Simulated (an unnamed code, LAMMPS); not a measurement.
# A frame of liquid 54SiO2-18Na2O-14BaO-14ZnO (mol %) from 2500 K (76 atoms): where an added charge goes

Does an extra electron or hole in a frame of liquid 54SiO2-18Na2O-14BaO-14ZnO (mol %) from 2500 K (76 atoms) stay spread out, or do the atoms trap it?

Program: the unnamed code. Level of theory: Kohn-Sham DFT, PBE, PAW (set soft_2), plane waves. Results are calculated unless marked as measured.

### Step 1. Starting point

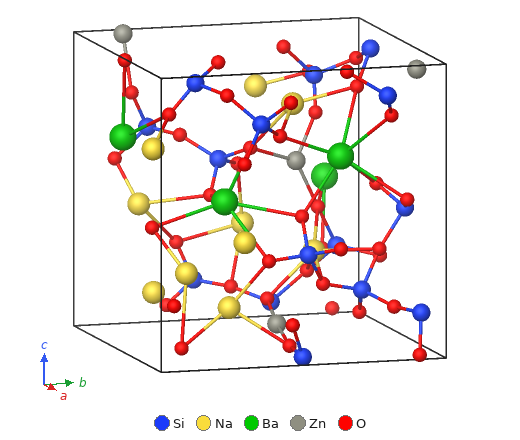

The cell as given, slightly off an axis (silicon blue, sodium yellow, barium green, zinc grey, oxygen red). Bonds to atoms that aren't drawn are left out. Some periodic images of atoms are drawn too.

The cell holds 76 atoms: 15 Si, 10 Na, 4 Ba, 4 Zn and 43 O. Its edges and angles: a = 11.053 Å, b = 11.053 Å, c = 11.053 Å, α = 90.0°, β = 90.0°, γ = 90.0°. 76 atoms (15 Si, 10 Na, 4 Ba, 4 Zn, 43 O) placed at random at 3.23 g/cm³, melted at 4000 K for 10 ps at fixed volume with the Morse and Coulomb pair potential with partial charges (Pedone, Malavasi, Menziani, Cormack and Segre, J. Phys. Chem. B 110, 11780 (2006)). Snapshot at the end of a hold of 10 ps at 2500 K and zero pressure.

Limits known from the start: The starting topology of bonds comes from the classical model, and needn't be the one that DFT or experiment would give. The Brillouin zone is sampled at Γ only, in a cell whose shortest periodic width is 11 Å. The levels lack spin–orbit coupling, which is large for the heavy elements here. The liquid is relaxed first, so the results are those of a frozen frame at zero temperature.

### Step 2. Single point at the start

The forces at the start show how far the geometry lies from a minimum of this functional.

Contents of input.yaml:

```yaml
crystal:
  lattice:
    - [11.0529, 0.0, 0.0]
    - [0.0, 11.0529, 0.0]
    - [0.0, 0.0, 11.0529]
  atoms:
    - { symbol: Si, position: [0.7668, 0.58849, 0.33438] }
    - { symbol: Si, position: [0.98408, 0.79994, 0.90013] }
    - { symbol: Si, position: [0.48798, 0.89161, 0.97772] }
    - { symbol: Si, position: [0.24894, 0.84597, 0.27225] }
    - { symbol: Si, position: [0.67488, 0.21933, 0.92194] }
    - { symbol: Si, position: [0.09848, 0.3893, 0.15402] }
    - { symbol: Si, position: [0.32252, 0.59221, 0.10411] }
    - { symbol: Si, position: [0.95807, 0.92564, 0.15161] }
    - { symbol: Si, position: [0.28, 0.75727, 0.86122] }
    - { symbol: Si, position: [0.26093, 0.4274, 0.58817] }
    - { symbol: Si, position: [0.06545, 0.23735, 0.67615] }
    - { symbol: Si, position: [0.83684, 0.401, 0.798] }
    - { symbol: Si, position: [0.90085, 0.52706, 0.01121] }
    - { symbol: Si, position: [0.67674, 0.80347, 0.19113] }
    - { symbol: Si, position: [0.64446, 0.96467, 0.45764] }
    - { symbol: Na, position: [0.68804, 0.33379, 0.15464] }
    - { symbol: Na, position: [0.99593, 0.29436, 0.42629] }
    - { symbol: Na, position: [0.07591, 0.61445, 0.79861] }
    - { symbol: Na, position: [0.43726, 0.14561, 0.17579] }
    - { symbol: Na, position: [0.53258, 0.6044, 0.81077] }
    - { symbol: Na, position: [0.46558, 0.69966, 0.2951] }
    - { symbol: Na, position: [0.71404, 0.17581, 0.28257] }
    - { symbol: Na, position: [0.19068, 0.16951, 0.43694] }
    - { symbol: Na, position: [0.0704, 0.57016, 0.33389] }
    - { symbol: Na, position: [0.8168, 0.02728, 0.72992] }
    - { symbol: Ba, position: [0.58444, 0.35005, 0.49744] }
    - { symbol: Ba, position: [0.40472, 0.04777, 0.70392] }
    - { symbol: Ba, position: [0.04422, 0.86684, 0.47415] }
    - { symbol: Ba, position: [0.70186, 0.72123, 0.65348] }
    - { symbol: Zn, position: [0.30356, 0.68723, 0.57668] }
    - { symbol: Zn, position: [0.04777, 0.15796, 0.99356] }
    - { symbol: Zn, position: [0.69265, 0.99124, 0.93462] }
    - { symbol: Zn, position: [0.59657, 0.52927, 0.07554] }
    - { symbol: O, position: [0.77261, 0.44779, 0.32015] }
    - { symbol: O, position: [0.80482, 0.29097, 0.89636] }
    - { symbol: O, position: [0.68836, 0.66357, 0.21982] }
    - { symbol: O, position: [0.6514, 0.87296, 0.32282] }
    - { symbol: O, position: [0.96237, 0.47278, 0.13136] }
    - { symbol: O, position: [0.74374, 0.49576, 0.73882] }
    - { symbol: O, position: [0.09473, 0.17371, 0.80018] }
    - { symbol: O, position: [0.20593, 0.48811, 0.14294] }
    - { symbol: O, position: [0.33604, 0.37575, 0.47983] }
    - { symbol: O, position: [0.28411, 0.76936, 0.4132] }
    - { symbol: O, position: [0.53492, 0.89801, 0.52613] }
    - { symbol: O, position: [0.43507, 0.54526, 0.13511] }
    - { symbol: O, position: [0.96312, 0.66319, 0.98489] }
    - { symbol: O, position: [0.37149, 0.50532, 0.63985] }
    - { symbol: O, position: [0.31185, 0.6406, 0.96779] }
    - { symbol: O, position: [0.29237, 0.72852, 0.19957] }
    - { symbol: O, position: [0.29552, 0.75773, 0.73653] }
    - { symbol: O, position: [0.56109, 0.83028, 0.09589] }
    - { symbol: O, position: [0.08583, 0.33304, 0.28234] }
    - { symbol: O, position: [0.3223, 0.89183, 0.91886] }
    - { symbol: O, position: [0.99889, 0.90765, 0.01537] }
    - { symbol: O, position: [0.10006, 0.29438, 0.07201] }
    - { symbol: O, position: [0.93121, 0.3133, 0.6817] }
    - { symbol: O, position: [0.86875, 0.67083, 0.36546] }
    - { symbol: O, position: [0.18159, 0.3165, 0.66321] }
    - { symbol: O, position: [0.87981, 0.84488, 0.81437] }
    - { symbol: O, position: [0.72566, 0.15516, 0.03064] }
    - { symbol: O, position: [0.77552, 0.93231, 0.50707] }
    - { symbol: O, position: [0.56055, 0.82187, 0.8637] }
    - { symbol: O, position: [0.59743, 0.3232, 0.97566] }
    - { symbol: O, position: [0.08907, 0.11612, 0.57811] }
    - { symbol: O, position: [0.65787, 0.13241, 0.81664] }
    - { symbol: O, position: [0.303, 0.98213, 0.23996] }
    - { symbol: O, position: [0.76162, 0.52339, 0.02738] }
    - { symbol: O, position: [0.50922, 0.02229, 0.98321] }
    - { symbol: O, position: [0.06336, 0.85257, 0.23188] }
    - { symbol: O, position: [0.1167, 0.78935, 0.84463] }
    - { symbol: O, position: [0.94335, 0.47284, 0.88527] }
    - { symbol: O, position: [0.59289, 0.09244, 0.42333] }
    - { symbol: O, position: [0.81327, 0.87491, 0.15149] }
    - { symbol: O, position: [0.93978, 0.06316, 0.21287] }
    - { symbol: O, position: [0.66437, 0.59708, 0.44827] }
    - { symbol: O, position: [0.15436, 0.52733, 0.55145] }
kpoints:
  mp_grid: { grid: [1, 1, 1] }
hamiltonian:
  xc: pbe
scf:
  occupations: { method: fermi_dirac, width: 0.215 }
output:
  forces: true
```

Started as:

```bash
$ dft run input.yaml --threads 4 --pin off --max-ram 12288MiB --backend cpu --events-out ev --progress --plain --runs-dir out
```

Numbers of over 12 decimals in the logs are rounded to 6 here.

Log:

```text
band count auto-derived: 341 (N_el = 496.0; filled up to band 248; 324 by the electrons, moments and atoms)
[...]
Pseudopotentials: kind: paw
Pseudopotential: Si, paw, valence charge 4, recommended cutoff 420 eV (normal), Si.paw
Pseudopotential: Na, paw, valence charge 9, recommended cutoff 420 eV (normal), Na.paw
Pseudopotential: Ba, paw, valence charge 10, recommended cutoff 420 eV (normal), Ba.paw
Pseudopotential: Zn, paw, valence charge 12, recommended cutoff 420 eV (normal), Zn.paw
Pseudopotential: O, paw, valence charge 6, recommended cutoff 420 eV (normal), O.paw
[... 5 lines on functional and potentials left out ...]
Crystal: 76 atoms, lattice volume = 1350.295 Å³
Basis set: ecut = 420 eV, 26529 PW (Γ), exchange–correlation on 150×150×150 points (8 copies of the dense FFT grid, shifted against one another)
Bands: 341, of which v1, the nominal top of the filled ones, is band 248 counted from 1 (247 counted from 0)
Symmetry: 1 space group operations
Space group: P1 (ITA 1), of the structure as read, at distance tolerance 1.1e-4 Å
k-points: 1
[... 11 lines on functional and potentials left out ...]
Initial density: superposition of atomic densities (neutral atoms: chi_scale 0, normalization atom), corrected by the library's trained network
Initial wavefunctions: pseudopotential atomic-orbital guess
[...]
SCF iter   1: F=—  HF=-85917.627971 eV  |F-HF|=—  |Δ(HF+E_count)|=         —  Δρ=3.34e-3  dr2=2.71e-1  ethr=1.77e-3  ⟨swp⟩=10.0  Hψ=1931  notcnv=0  defer=11
preconditioner: auto → LDOS  [insulator: Δε(μ)=0.979 eV  Ē_g=15.103 eV  σ=0.215 eV  W_gap=0.79  n_scr=256 (ndim 8)  ℏωp=21.7 eV  f_vac=0.215  D(μ)=2.83/eV (n_scr^D=6)  ε∞_Penn≈3.1  β→1.0]
[...]
SCF iter  10: F=—  HF=-85917.590770 eV  |F-HF|=—  |Δ(HF+E_count)|=   6.95e-7  Δρ=6.52e-6  dr2=5.70e-7  ethr=5.40e-10  ⟨swp⟩=2.0  Hψ=553  notcnv=0  defer=16
SCF iter  11: F=-85917.590770 eV  HF=-85917.590770 eV  |F-HF|=1.28e-9  |Δ(HF+E_count)|=   5.72e-8  Δρ=2.41e-6  dr2=7.42e-8  ethr=2.02e-11  ⟨swp⟩=3.0  Hψ=1093  notcnv=0
SCF 1 converged in 11 iterations: F = -85917.590770 eV  dr2 = 7.42e-8
[...]
SCF converged after 11 iterations
Free energy (F): -85917.590770 eV
Harris-Foulkes:  -85917.590770 eV  (|F-HF|=1.28e-9)
Internal energy: -85916.946361 eV  (E = F + TS)
E sigma→0 (E₀):  -85917.268565 eV
Entropy (-TS):   -0.644409 eV (-8.479 meV/atom)
Fermi energy:    3.972739 eV
--- Per-component energies (eV) ---
[...]
Σ components = -85917.590770   (vs F -85917.590770, Δ=0.00e0)
--- Forces (eV/Å), atoms counted from 1 ---
  atom   1  Si    -4.97738239    -0.45559490     2.00072908
  atom   2  Si    -1.13567442     0.34624777     5.69469772
  atom   3  Si    -1.71742475    -6.92253826    -2.00137808
  atom   4  Si    -0.01548114     1.62886879    -0.06313145
[...]
atom  76  O      0.18306633     1.07359706     0.29184382
  max |Σ_I F_I| component: 1.13e-4 eV/Å
```

It took 57 s on 4 threads of Intel Xeon at 2.80GHz (Skylake/Cascade Lake), shared host; peak memory 1.7 GiB.

The r.m.s. force at the start is 3.1 eV/Å.

### Step 3. Relaxation

With the cell held, the atoms are moved downhill towards a nearby minimum.

Contents of input.yaml:

```yaml
crystal:
  lattice:
    - [11.0529, 0.0, 0.0]
    - [0.0, 11.0529, 0.0]
    - [0.0, 0.0, 11.0529]
  atoms:
    [... the 76 atom lines of step 2 ...]
kpoints:
  mp_grid: { grid: [1, 1, 1] }
hamiltonian:
  xc: pbe
scf:
  occupations: { method: fermi_dirac, width: 0.215 }
output:
  forces: true
relax:
  f_tol: 0.06
  max_steps: 150
```

Log:

```text
[...]
Crystal: 76 atoms, lattice volume = 1350.295 Å³
Basis set: ecut = 420 eV, 26529 PW (Γ), exchange–correlation on 150×150×150 points (8 copies of the dense FFT grid, shifted against one another)
Bands: 341, of which v1, the nominal top of the filled ones, is band 248 counted from 1 (247 counted from 0)
Symmetry: 1 space group operations
[...]
k-points: 1
[...]
SCF iter   1: F=—  HF=-85917.627972 eV  |F-HF|=—  |Δ(HF+E_count)|=         —  Δρ=3.34e-3  dr2=2.71e-1  ethr=1.77e-3  ⟨swp⟩=10.0  Hψ=1931  notcnv=0  defer=11
[...]
SCF iter   6: F=—  HF=-85917.590688 eV  |F-HF|=—  |Δ(HF+E_count)|=   1.61e-6  Δρ=1.04e-4  dr2=2.29e-4  ethr=2.07e-7  ⟨swp⟩=2.0  Hψ=492  notcnv=0  defer=15
SCF iter   7: F=-85917.590732 eV  HF=-85917.590741 eV  |F-HF|=8.58e-6  |Δ(HF+E_count)|=   5.22e-5  Δρ=5.98e-5  dr2=7.73e-5  ethr=1.81e-8  ⟨swp⟩=2.0  Hψ=1152  notcnv=0
SCF 1 converged in 7 iterations: F = -85917.590732 eV  dr2 = 7.73e-5
[...]
relax step   1: F+E_penalty+E_count = -85917.59073201 eV  Δ(F+E_penalty+E_count) = +0.000e0 eV  max|allowed force component| = 1.563e1 eV/Å  Δτ_max = 0.0000 Å  (7 SCF iters, dr2 threshold 9.00e-5 eV, accepted)
[...]
relax step   2: F+E_penalty+E_count = -85929.98317650 eV  Δ(F+E_penalty+E_count) = -1.239e1 eV  max|allowed force component| = 8.206e0 eV/Å  Δτ_max = 0.1949 Å  (8 SCF iters, dr2 threshold 1.00e-4 eV, accepted)
[...]
relax step   3: F+E_penalty+E_count = -85938.00839840 eV  Δ(F+E_penalty+E_count) = -8.025e0 eV  max|allowed force component| = 2.125e0 eV/Å  Δτ_max = 0.1949 Å  (8 SCF iters, dr2 threshold 1.00e-4 eV, accepted)
relax step   4: F+E_penalty+E_count = -85940.83405293 eV  Δ(F+E_penalty+E_count) = -2.826e0 eV  max|allowed force component| = 1.040e0 eV/Å  Δτ_max = 0.1949 Å  (7 SCF iters, dr2 threshold 1.00e-4 eV, accepted)
relax step   5: F+E_penalty+E_count = -85942.62303125 eV  Δ(F+E_penalty+E_count) = -1.789e0 eV  max|allowed force component| = 6.620e-1 eV/Å  Δτ_max = 0.1950 Å  (7 SCF iters, dr2 threshold 7.26e-5 eV, accepted)
relax step   6: F+E_penalty+E_count = -85943.95855047 eV  Δ(F+E_penalty+E_count) = -1.336e0 eV  max|allowed force component| = 4.874e-1 eV/Å  Δτ_max = 0.1982 Å  (7 SCF iters, dr2 threshold 1.00e-4 eV, accepted)
relax step   7: F+E_penalty+E_count = -85945.13959134 eV  Δ(F+E_penalty+E_count) = -1.181e0 eV  max|allowed force component| = 5.099e-1 eV/Å  Δτ_max = 0.1950 Å  (7 SCF iters, dr2 threshold 9.62e-5 eV, accepted)
relax step   8: F+E_penalty+E_count = -85946.17330799 eV  Δ(F+E_penalty+E_count) = -1.034e0 eV  max|allowed force component| = 4.643e-1 eV/Å  Δτ_max = 0.1957 Å  (7 SCF iters, dr2 threshold 1.00e-4 eV, accepted)
relax step   9: F+E_penalty+E_count = -85947.06570423 eV  Δ(F+E_penalty+E_count) = -8.924e-1 eV  max|allowed force component| = 3.533e-1 eV/Å  Δτ_max = 0.1950 Å  (7 SCF iters, dr2 threshold 1.00e-4 eV, accepted)
relax step  10: F+E_penalty+E_count = -85947.71044462 eV  Δ(F+E_penalty+E_count) = -6.447e-1 eV  max|allowed force component| = 3.365e-1 eV/Å  Δτ_max = 0.1952 Å  (7 SCF iters, dr2 threshold 7.23e-5 eV, accepted)
relax step  11: F+E_penalty+E_count = -85948.11852218 eV  Δ(F+E_penalty+E_count) = -4.081e-1 eV  max|allowed force component| = 5.507e-1 eV/Å  Δτ_max = 0.1952 Å  (7 SCF iters, dr2 threshold 6.56e-5 eV, accepted)
relax step  12: F+E_penalty+E_count = -85948.37951783 eV  Δ(F+E_penalty+E_count) = -2.610e-1 eV  max|allowed force component| = 1.342e0 eV/Å  Δτ_max = 0.1955 Å  (6 SCF iters, dr2 threshold 1.00e-4 eV, accepted)
relax step  13: F+E_penalty+E_count = -85948.64308058 eV  Δ(F+E_penalty+E_count) = -2.636e-1 eV  max|allowed force component| = 3.235e-1 eV/Å  Δτ_max = 0.1968 Å  (7 SCF iters, dr2 threshold 1.00e-4 eV, accepted)
relax step  14: F+E_penalty+E_count = -85948.83221381 eV  Δ(F+E_penalty+E_count) = -1.891e-1 eV  max|allowed force component| = 2.481e-1 eV/Å  Δτ_max = 0.1951 Å  (8 SCF iters, dr2 threshold 6.54e-6 eV, accepted)
relax step  15: F+E_penalty+E_count = -85948.98603454 eV  Δ(F+E_penalty+E_count) = -1.538e-1 eV  max|allowed force component| = 2.341e-1 eV/Å  Δτ_max = 0.1956 Å  (8 SCF iters, dr2 threshold 3.85e-6 eV, accepted)
relax step  16: F+E_penalty+E_count = -85949.12927737 eV  Δ(F+E_penalty+E_count) = -1.432e-1 eV  max|allowed force component| = 2.013e-1 eV/Å  Δτ_max = 0.1953 Å  (7 SCF iters, dr2 threshold 3.23e-5 eV, accepted)
relax step  17: F+E_penalty+E_count = -85949.24782078 eV  Δ(F+E_penalty+E_count) = -1.185e-1 eV  max|allowed force component| = 2.077e-1 eV/Å  Δτ_max = 0.1941 Å  (7 SCF iters, dr2 threshold 3.00e-5 eV, accepted)
relax step  18: F+E_penalty+E_count = -85949.35570783 eV  Δ(F+E_penalty+E_count) = -1.079e-1 eV  max|allowed force component| = 1.969e-1 eV/Å  Δτ_max = 0.1951 Å  (7 SCF iters, dr2 threshold 3.19e-5 eV, accepted)
relax step  19: F+E_penalty+E_count = -85949.44428073 eV  Δ(F+E_penalty+E_count) = -8.857e-2 eV  max|allowed force component| = 1.957e-1 eV/Å  Δτ_max = 0.2000 Å  (7 SCF iters, dr2 threshold 3.49e-5 eV, accepted)
relax step  20: F+E_penalty+E_count = -85949.52988780 eV  Δ(F+E_penalty+E_count) = -8.561e-2 eV  max|allowed force component| = 2.548e-1 eV/Å  Δτ_max = 0.2000 Å  (7 SCF iters, dr2 threshold 3.44e-5 eV, accepted)
relax step  21: F+E_penalty+E_count = -85949.57361742 eV  Δ(F+E_penalty+E_count) = -4.373e-2 eV  max|allowed force component| = 2.884e-1 eV/Å  Δτ_max = 0.1871 Å  (7 SCF iters, dr2 threshold 6.41e-5 eV, accepted)
relax step  22: F+E_penalty+E_count = -85949.62239988 eV  Δ(F+E_penalty+E_count) = -4.878e-2 eV  max|allowed force component| = 1.844e-1 eV/Å  Δτ_max = 0.0882 Å  (6 SCF iters, dr2 threshold 8.32e-5 eV, accepted)
relax step  23: F+E_penalty+E_count = -85949.67966784 eV  Δ(F+E_penalty+E_count) = -5.727e-2 eV  max|allowed force component| = 2.232e-1 eV/Å  Δτ_max = 0.2000 Å  (7 SCF iters, dr2 threshold 1.39e-5 eV, accepted)
relax step  24: F+E_penalty+E_count = -85949.72728520 eV  Δ(F+E_penalty+E_count) = -4.762e-2 eV  max|allowed force component| = 2.441e-1 eV/Å  Δτ_max = 0.1957 Å  (7 SCF iters, dr2 threshold 2.04e-5 eV, accepted)
relax step  25: F+E_penalty+E_count = -85949.75606315 eV  Δ(F+E_penalty+E_count) = -2.878e-2 eV  max|allowed force component| = 1.758e-1 eV/Å  Δτ_max = 0.0957 Å  (6 SCF iters, dr2 threshold 5.96e-5 eV, accepted)
relax step  26: F+E_penalty+E_count = -85949.79047957 eV  Δ(F+E_penalty+E_count) = -3.442e-2 eV  max|allowed force component| = 1.992e-1 eV/Å  Δτ_max = 0.0779 Å  (7 SCF iters, dr2 threshold 1.60e-5 eV, accepted)
relax step  27: F+E_penalty+E_count = -85949.83337910 eV  Δ(F+E_penalty+E_count) = -4.290e-2 eV  max|allowed force component| = 3.381e-1 eV/Å  Δτ_max = 0.1511 Å  (7 SCF iters, dr2 threshold 2.06e-5 eV, accepted)
relax step  28: F+E_penalty+E_count = -85949.87085475 eV  Δ(F+E_penalty+E_count) = -3.748e-2 eV  max|allowed force component| = 3.659e-1 eV/Å  Δτ_max = 0.1287 Å  (6 SCF iters, dr2 threshold 1.00e-4 eV, accepted)
relax step  29: F+E_penalty+E_count = -85949.92426024 eV  Δ(F+E_penalty+E_count) = -5.341e-2 eV  max|allowed force component| = 3.084e-1 eV/Å  Δτ_max = 0.1977 Å  (6 SCF iters, dr2 threshold 1.00e-4 eV, accepted)
relax step  30: F+E_penalty+E_count = -85949.97934177 eV  Δ(F+E_penalty+E_count) = -5.508e-2 eV  max|allowed force component| = 1.941e-1 eV/Å  Δτ_max = 0.1976 Å  (6 SCF iters, dr2 threshold 6.76e-5 eV, accepted)
relax step  31: F+E_penalty+E_count = -85950.02564873 eV  Δ(F+E_penalty+E_count) = -4.631e-2 eV  max|allowed force component| = 1.734e-1 eV/Å  Δτ_max = 0.1952 Å  (7 SCF iters, dr2 threshold 1.49e-5 eV, accepted)
relax step  32: F+E_penalty+E_count = -85950.03548178 eV  Δ(F+E_penalty+E_count) = -9.833e-3 eV  max|allowed force component| = 2.068e-1 eV/Å  Δτ_max = 0.1933 Å  (7 SCF iters, dr2 threshold 1.19e-5 eV, accepted)
relax step  33: F+E_penalty+E_count = -85950.03999622 eV  Δ(F+E_penalty+E_count) = -4.514e-3 eV  max|allowed force component| = 2.461e-1 eV/Å  Δτ_max = 0.1817 Å  (7 SCF iters, dr2 threshold 3.41e-5 eV, accepted)
relax step  34: F+E_penalty+E_count = -85950.07282385 eV  Δ(F+E_penalty+E_count) = -3.283e-2 eV  max|allowed force component| = 8.210e-2 eV/Å  Δτ_max = 0.1012 Å  (6 SCF iters, dr2 threshold 6.06e-5 eV, accepted)
relax step  35: F+E_penalty+E_count = -85950.07431142 eV  Δ(F+E_penalty+E_count) = -1.488e-3 eV  max|allowed force component| = 6.030e-2 eV/Å  Δτ_max = 0.0144 Å  (7 SCF iters, accepted)
[...]
relax step  36: F+E_penalty+E_count = -85950.07640414 eV  Δ(F+E_penalty+E_count) = -2.093e-3 eV  max|allowed force component| = 5.030e-2 eV/Å  Δτ_max = 0.0477 Å  (8 SCF iters, accepted)
SCF converged after 8 iterations
Free energy (F): -85950.076404 eV
[...]
Internal energy: -85950.054791 eV  (E = F + TS)
E sigma→0 (E₀):  -85950.065598 eV
Entropy (-TS):   -0.021613 eV (-0.284 meV/atom)
Fermi energy:    4.052161 eV
[...]
Σ components = -85950.076404   (vs F -85950.076404, Δ=0.00e0)
--- Forces (eV/Å), atoms counted from 1 ---
  atom   1  Si     0.00979112    -0.02107244    -0.00202226
  atom   2  Si     0.00492959     0.00136178     0.01223014
  atom   3  Si    -0.01909833    -0.00444216    -0.01272131
  atom   4  Si     0.02607321    -0.02837376    -0.00610374
[...]
atom  76  O      0.01328089    -0.00034751    -0.01514668
  max |Σ_I F_I| component: 3.85e-5 eV/Å
--- Relaxed structure (36 steps of the walk, 36 accepted, 0 SCFs on fresh bases) ---
  F+E_penalty+E_count = -85950.07640414 eV   max|allowed force component| = 5.030e-2 eV/Å
  atoms:
    - { symbol: Si, position: [0.708006, 0.543065, 0.374384] }
    - { symbol: Si, position: [1.012266, 0.836099, 0.904878] }
    - { symbol: Si, position: [0.532651, 0.884643, 1.014084] }
    - { symbol: Si, position: [0.208059, 0.792988, 0.283721] }
[...]
- { symbol: O, position: [0.240013, 0.550177, 0.644531] }
```

The job ended after 11 min (4 threads; peak memory 1.8 GiB).

The relaxation converged after 36 steps, 32.5 eV below its start, with a largest force component of 0.050 eV/Å.

(Part 1 of 4 ends here.)

[Logs are printed without paths, hosts, clocks, repeated set-up lines and the standing remarks that a program may print on its own settings, such as how far it seeks lower states.]

[Hosts, paths, dates, database ids (printed as entryN), source tags and the programs' standing remarks are cut or masked in the printed files.]
